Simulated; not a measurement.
## C₂H₆CdClN: molecular dynamics (part 1 of 2)

The run: molecular dynamics of C₂H₆CdClN, SMILES C[N](C)[Cd][Cl]. Method and program: RKS PBE/def2-SVP.

The geometry comes from this level: PBE0-D4/def2-TZVP. Figures and captions count atoms from 1; the log counts them from 0 in places.

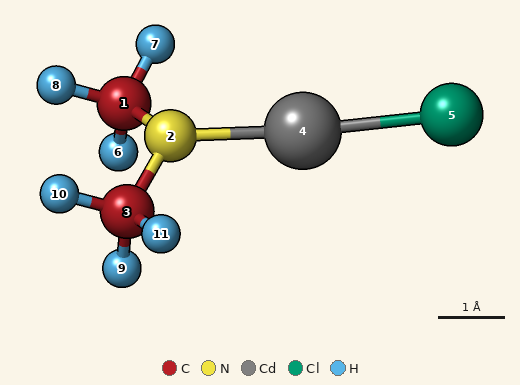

**Figure 1.** The structure as given in the input (ball-and-stick view, seen at a tilt; atoms are numbered from 1 in the order of the input). Sticks mark near contacts. Bond lengths as drawn: Cd–Cl 2.27 Å, Cd–N 2.01 Å, C–H 1.09 to 1.10 Å and C–N 1.44 Å.

**Input**
```yaml
crystal:
  periodic: [false, false, false]
  atoms:
    - {symbol: C, position_ang: [-1.180590, 0.413916, -0.511193]}
    - {symbol: N, position_ang: [-0.070426, 0.043974, 0.331923]}
    - {symbol: C, position_ang: [0.342007, -1.318349, 0.099237]}
    - {symbol: Cd, position_ang: [1.328385, 1.419942, 0.747513]}
    - {symbol: Cl, position_ang: [2.835624, 2.983407, 1.424669]}
    - {symbol: H, position_ang: [-0.965777, 0.350460, -1.591556]}
    - {symbol: H, position_ang: [-1.519468, 1.431006, -0.297332]}
    - {symbol: H, position_ang: [-2.031902, -0.256527, -0.318537]}
    - {symbol: H, position_ang: [0.675852, -1.517232, -0.933403]}
    - {symbol: H, position_ang: [-0.500093, -1.999272, 0.295588]}
    - {symbol: H, position_ang: [1.151989, -1.608325, 0.773690]}
basis:
  gaussian: {orbitals: def2-SVP}
hamiltonian: {xc: {name: PBE}}
md: {timestep: 0.5 fs, n_steps: 20, ensemble: nvt_langevin, temperature: 700, initial_velocities: maxwell_boltzmann, friction: 0.01, seed: 468}
```

Hardware: 4 threads of Arm Neoverse V2, 23 GiB of memory available, shared host.

Command:
```bash
dft run in.yaml --threads 4 --pin off --events-out ev --progress --plain --max-ram 11315MiB
```

**The program's output**
```
Functional definition: PBE
  name "PBE"
  cite "Perdew, Burke & Ernzerhof, Phys. Rev. Lett. 77, 3865 (1996) doi:10.1103/PhysRevLett.77.3865"
  parent pbe
  parameter kappa = 0.804
  parameter beta = 0.06672455060314922
  exchange = pbe_x(kappa = kappa, mu = beta*pi^2/3)
  correlation = pbe_c(beta = beta)
1339 factors; their error is unknown
mean field evaluation 1: about -20718.8113 eV, gradient 7.4e1 eV
mean field evaluation 2: about -20602.5638 eV, gradient 2.1e2 eV
mean field evaluation 4: about -20731.0304 eV, gradient 2.7e1 eV
mean field evaluation 8: about -20732.7790 eV, gradient 8.2e-2 eV
mean field evaluation 16: about -20732.7206 eV, gradient 1.6e-4 eV
mean field -20732.72062530 eV, -761.9134298371 hartree, gradient 5.1e-5 eV, S^2 0.000000; 0 other end points of the search recorded, 0 dependent functions left out
the calculation of the forces begins
reference -20732.72066722 eV, -761.9134313777 hartree; 31, 31 occupied and 90, 90 virtual orbitals, 1339 factors
md step     0: t =     0.00 fs  T =   636.4 K  F+E_penalty+E_count = -20732.72062530 eV  E_kin = 0.904820 eV  (29 SCF iters)
these checks for a lower state are left out or cut short: starts, cluster_reference, orbital_swaps, neighbouring_geometries, increment
1339 factors; their error is unknown
mean field -20732.65938850 eV, -761.9111794262 hartree, gradient 7.3e-6 eV, S^2 0.000000; 0 other end points of the search recorded, 0 dependent functions left out
[... from here on the field's lines of each further geometry are left out, up to the last ...]
md step     1: t =     0.50 fs  T =   612.0 K  F+E_penalty+E_count = -20732.65938850 eV  E_kin = 0.870184 eV  (32 SCF iters)
md step     2: t =     1.00 fs  T =   509.5 K  F+E_penalty+E_count = -20732.55453356 eV  E_kin = 0.724422 eV  (31 SCF iters)
md step     3: t =     1.50 fs  T =   435.7 K  F+E_penalty+E_count = -20732.43760639 eV  E_kin = 0.619522 eV  (32 SCF iters)
md step     4: t =     2.00 fs  T =   358.0 K  F+E_penalty+E_count = -20732.34933411 eV  E_kin = 0.509029 eV  (32 SCF iters)
md step     5: t =     2.50 fs  T =   325.9 K  F+E_penalty+E_count = -20732.31852708 eV  E_kin = 0.463363 eV  (31 SCF iters)
md step     6: t =     3.00 fs  T =   366.7 K  F+E_penalty+E_count = -20732.34857754 eV  E_kin = 0.521356 eV  (32 SCF iters)
md step     7: t =     3.50 fs  T =   396.3 K  F+E_penalty+E_count = -20732.40813504 eV  E_kin = 0.563517 eV  (32 SCF iters)
md step     8: t =     4.00 fs  T =   424.0 K  F+E_penalty+E_count = -20732.45294148 eV  E_kin = 0.602850 eV  (32 SCF iters)
md step     9: t =     4.50 fs  T =   457.5 K  F+E_penalty+E_count = -20732.45549867 eV  E_kin = 0.650568 eV  (32 SCF iters)
md step    10: t =     5.00 fs  T =   420.2 K  F+E_penalty+E_count = -20732.40813192 eV  E_kin = 0.597403 eV  (32 SCF iters)
md step    11: t =     5.50 fs  T =   383.1 K  F+E_penalty+E_count = -20732.32477697 eV  E_kin = 0.544730 eV  (32 SCF iters)
md step    12: t =     6.00 fs  T =   319.8 K  F+E_penalty+E_count = -20732.22454983 eV  E_kin = 0.454676 eV  (32 SCF iters)
md step    13: t =     6.50 fs  T =   239.1 K  F+E_penalty+E_count = -20732.13252543 eV  E_kin = 0.339947 eV  (32 SCF iters)
md step    14: t =     7.00 fs  T =   195.4 K  F+E_penalty+E_count = -20732.06865932 eV  E_kin = 0.277764 eV  (33 SCF iters)
md step    15: t =     7.50 fs  T =   171.6 K  F+E_penalty+E_count = -20732.03784428 eV  E_kin = 0.244024 eV  (33 SCF iters)
md step    16: t =     8.00 fs  T =   174.7 K  F+E_penalty+E_count = -20732.03824915 eV  E_kin = 0.248440 eV  (33 SCF iters)
md step    17: t =     8.50 fs  T =   210.4 K  F+E_penalty+E_count = -20732.07198588 eV  E_kin = 0.299220 eV  (33 SCF iters)
md step    18: t =     9.00 fs  T =   273.2 K  F+E_penalty+E_count = -20732.13619806 eV  E_kin = 0.388407 eV  (31 SCF iters)
md step    19: t =     9.50 fs  T =   319.9 K  F+E_penalty+E_count = -20732.22104802 eV  E_kin = 0.454793 eV  (33 SCF iters)
the calculation of the forces begins
reference -20732.31578386 eV, -761.8985521884 hartree; 31, 31 occupied and 90, 90 virtual orbitals, 1339 factors
1339 factors; their error is unknown
mean field evaluation 192: about -20732.3760 eV, gradient 4.6e-2 eV
mean field -20732.31574131 eV, -761.8985506246 hartree, gradient 2.4e-5 eV, S^2 0.000000; 1 other end points of the search recorded, 0 dependent functions left out
the calculation of the forces begins
reference -20732.31578386 eV, -761.8985521884 hartree; 31, 31 occupied and 90, 90 virtual orbitals, 1339 factors
md step    20: t =    10.00 fs  T =   397.3 K  F+E_penalty+E_count = -20732.31574131 eV  E_kin = 0.564858 eV  (31 SCF iters)
```

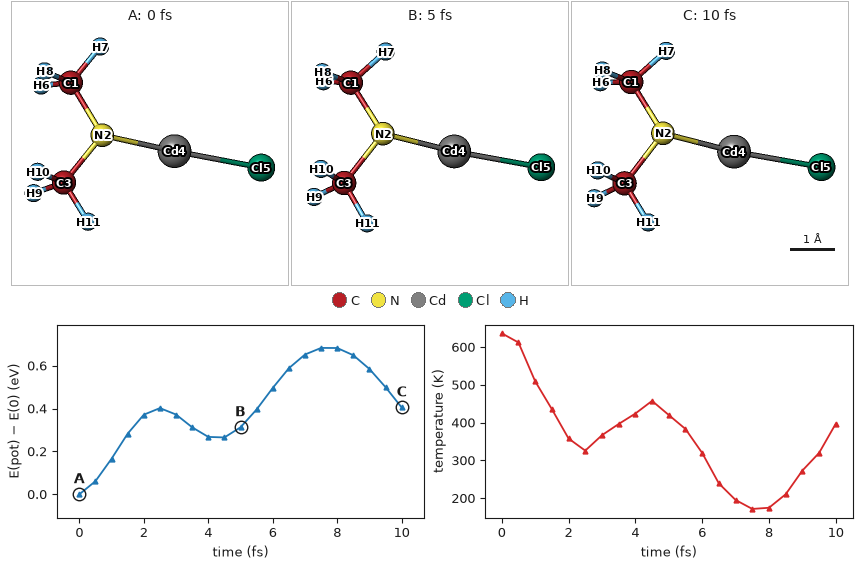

**Figure 2.** Frames of the molecular dynamics (ball-and-stick, seen at a tilt) above the curves, on which the letters mark them. The trajectory kept here has 21 frames over 10 fs. The temperature starts at 636 K, ranges from 172 to 636 K and averages 282 K over the second half. The potential energy ends 0.405 eV above its first value. After an unweighted best fit of the last frame on the first, the root-mean-square displacement is 0.09 Å, and H6 has moved furthest (0.17 Å).

```
Total energy: -20732.31578386 eV, -761.8985521884 hartree
Atom 0 at    -1.207945     0.452601    -0.478339 Å, force     0.415060     0.520944    -1.916944 eV/Å
Atom 1 at    -0.134882     0.043230     0.390716 Å, force     1.350266    -0.666499    -0.945948 eV/Å
Atom 2 at     0.399648    -1.273172     0.016383 Å, force    -0.801098    -0.608599     1.163630 eV/Å
Atom 3 at     1.327415     1.415956     0.743351 Å, force    -0.005886     0.198527     0.075134 eV/Å
Atom 4 at     2.830335     3.012768     1.419461 Å, force     0.113304     0.061863     0.030176 eV/Å
Atom 5 at    -0.999438     0.536387    -1.717682 Å, force    -0.289163    -0.456676     2.538347 eV/Å
Atom 6 at    -1.383244     1.505550    -0.171629 Å, force    -0.987608    -0.128579    -0.203190 eV/Å
Atom 7 at    -2.070606    -0.269186    -0.329350 Å, force     0.155775     0.683219    -0.206076 eV/Å
Atom 8 at     0.780360    -1.501843    -1.008655 Å, force    -0.109198     0.532145    -0.189675 eV/Å
Atom 9 at    -0.473920    -1.948609     0.200907 Å, force     0.179151    -0.384028    -0.308102 eV/Å
Atom 10 at     1.174777    -1.635629     0.732117 Å, force    -0.020604     0.247684    -0.037353 eV/Å
Dipole moment:    -0.237748    -0.360678    -0.218779 e Å
```

**Trajectory as extended XYZ (Å, eV, eV/Å), 19 of the 21 frames kept, from step=0 to step=20**
```
11
Properties=species:S:1:pos:R:3:forces:R:3 step=0 time_fs=0.0 energy=-20732.72063 temperature=636.4
C    -1.1806    0.4139   -0.5112    0.2815   0.0295   0.1860
N    -0.0704    0.0440    0.3319   -0.1171  -0.0392   0.1808
C     0.3420   -1.3183    0.0992    0.0187   0.3285   0.0807
Cd    1.3284    1.4199    0.7475    0.0189   0.0039  -0.0360
Cl    2.8356    2.9834    1.4247    0.2217   0.2349   0.1136
H    -0.9658    0.3505   -1.5916    0.0435  -0.0320  -0.5825
H    -1.5195    1.4310   -0.2973   -0.2024   0.5226   0.0872
H    -2.0319   -0.2565   -0.3185   -0.4456  -0.3228   0.0755
H     0.6759   -1.5172   -0.9334    0.1687  -0.1744  -0.5324
H    -0.5001   -1.9993    0.2956   -0.4064  -0.3674   0.0912
H     1.1520   -1.6083    0.7737    0.4184  -0.1836   0.3361
11
Properties=species:S:1:pos:R:3:forces:R:3 step=1 time_fs=0.5 energy=-20732.65939 temperature=612.0
C    -1.1830    0.4141   -0.5116    0.4236   0.5389   1.1916
N    -0.0757    0.0453    0.3350    0.1373  -0.1737   0.1737
C     0.3456   -1.3171    0.0941   -0.1682   0.4817   0.2096
Cd    1.3287    1.4190    0.7477   -0.0011   0.0037  -0.0495
Cl    2.8350    2.9844    1.4238    0.2272   0.2349   0.1176
H    -0.9794    0.3705   -1.5605    0.3469  -0.1335  -1.7462
H    -1.4933    1.4402   -0.2908   -0.3568   0.4335   0.1057
H    -2.0178   -0.2554   -0.3256   -0.8778  -0.5331   0.1973
H     0.6838   -1.5124   -0.9338    0.1552  -0.2070  -0.6272
H    -0.5008   -1.9861    0.3034   -0.4194  -0.4655   0.0063
H     1.1472   -1.6127    0.7702    0.5331  -0.1801   0.4211
11
Properties=species:S:1:pos:R:3:forces:R:3 step=2 time_fs=1.0 energy=-20732.55453 temperature=509.5
C    -1.1854    0.4143   -0.5118    0.5270   1.0269   2.2854
N    -0.0811    0.0465    0.3381    0.3805  -0.2817   0.1591
C     0.3494   -1.3151    0.0888   -0.3606   0.5436   0.3244
Cd    1.3290    1.4181    0.7478   -0.0200   0.0058  -0.0605
Cl    2.8344    2.9855    1.4231    0.2317   0.2338   0.1207
H    -0.9914    0.3903   -1.5331    0.6485  -0.2076  -2.9677
H    -1.4692    1.4495   -0.2848   -0.4949   0.3176   0.1217
H    -2.0055   -0.2546   -0.3311   -1.2763  -0.7339   0.2988
H     0.6927   -1.5080   -0.9357    0.1261  -0.2238  -0.6721
H    -0.5028   -1.9742    0.3102   -0.3744  -0.5164  -0.0903
H     1.1434   -1.6175    0.7671    0.6122  -0.1645   0.4807
11
Properties=species:S:1:pos:R:3:forces:R:3 step=3 time_fs=1.5 energy=-20732.43761 temperature=435.7
C    -1.1872    0.4148   -0.5118    0.5906   1.4187   3.2625
N    -0.0859    0.0477    0.3416    0.6019  -0.3902   0.1208
C     0.3533   -1.3129    0.0833   -0.5037   0.5459   0.4417
Cd    1.3291    1.4173    0.7478   -0.0254   0.0194  -0.0651
Cl    2.8339    2.9867    1.4223    0.2323   0.2289   0.1213
H    -1.0008    0.4088   -1.5126    0.8974  -0.2466  -4.0160
H    -1.4471    1.4584   -0.2790   -0.6190   0.1937   0.1314
H    -1.9952   -0.2554   -0.3333   -1.5845  -0.8782   0.3623
H     0.7023   -1.5042   -0.9402    0.0746  -0.2244  -0.6429
H    -0.5053   -1.9630    0.3174   -0.2980  -0.5399  -0.1994
H     1.1406   -1.6234    0.7657    0.6337  -0.1272   0.4834
11
Properties=species:S:1:pos:R:3:forces:R:3 step=4 time_fs=2.0 energy=-20732.34933 temperature=358.0
C    -1.1885    0.4152   -0.5110    0.6333   1.6715   3.8305
N    -0.0903    0.0488    0.3452    0.8079  -0.5076   0.0661
C     0.3572   -1.3110    0.0776   -0.5907   0.4994   0.5593
Cd    1.3292    1.4167    0.7476   -0.0252   0.0374  -0.0651
Cl    2.8334    2.9881    1.4217    0.2311   0.2223   0.1203
H    -1.0088    0.4262   -1.5015    1.0427  -0.2599  -4.6135
H    -1.4261    1.4659   -0.2730   -0.7366   0.1020   0.1404
H    -1.9894   -0.2562   -0.3336   -1.7647  -0.9424   0.3909
H     0.7125   -1.5012   -0.9468    0.0007  -0.2091  -0.5462
H    -0.5085   -1.9528    0.3246   -0.1935  -0.5430  -0.3149
H     1.1398   -1.6297    0.7655    0.5949  -0.0705   0.4320
11
Properties=species:S:1:pos:R:3:forces:R:3 step=6 time_fs=3.0 energy=-20732.34858 temperature=366.7
C    -1.1898    0.4171   -0.5073    0.5333   1.8150   3.3378
N    -0.0991    0.0510    0.3528    1.1452  -0.7295  -0.0584
C     0.3645   -1.3061    0.0679   -0.6228   0.2956   0.6397
Cd    1.3292    1.4156    0.7468   -0.0205   0.0796  -0.0514
Cl    2.8319    2.9909    1.4212    0.2267   0.2067   0.1140
H    -1.0168    0.4620   -1.5103    0.9571  -0.2996  -4.0055
H    -1.3933    1.4813   -0.2614   -0.9046  -0.1235   0.1370
H    -1.9943   -0.2631   -0.3333   -1.5708  -0.6785   0.3032
H     0.7349   -1.4977   -0.9640   -0.1985  -0.1179  -0.1862
H    -0.5133   -1.9373    0.3325    0.0114  -0.5206  -0.5119
H     1.1417   -1.6430    0.7654    0.4435   0.0728   0.2817
```

Time and hardware: the run behind this (11 atoms in its input) took 28 s (wall time) on 4 threads of Arm Neoverse V2. The machine was shared, so the time is rough. The program was a development build.
